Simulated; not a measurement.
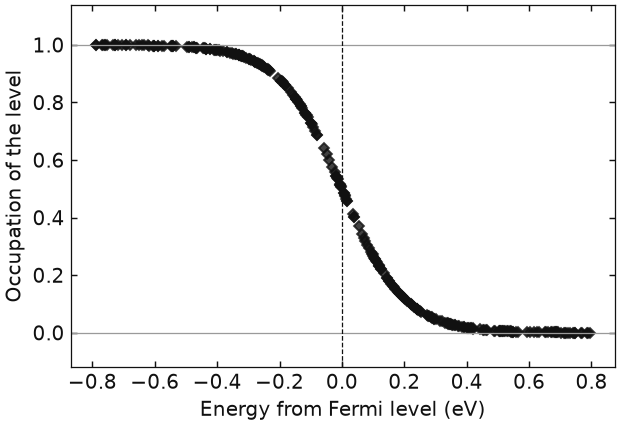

Occupations of the one-electron levels of the k mesh against their energy, from a run on Mn3Sb, space group Pm-3m (No. 221), 8 atoms in the cell, with the program.

**Name the smearing function and its width.**

Fermi-Dirac smearing with a width of 0.1 eV. The occupations stay between 0 and 1 and have long exponential tails; the slope at the Fermi level is 1/(4 × width).

The run behind this (8 atoms in its input) took 6 min of wall time on one thread of Arm Neoverse V1. The host was shared with other jobs. The program was a development build.
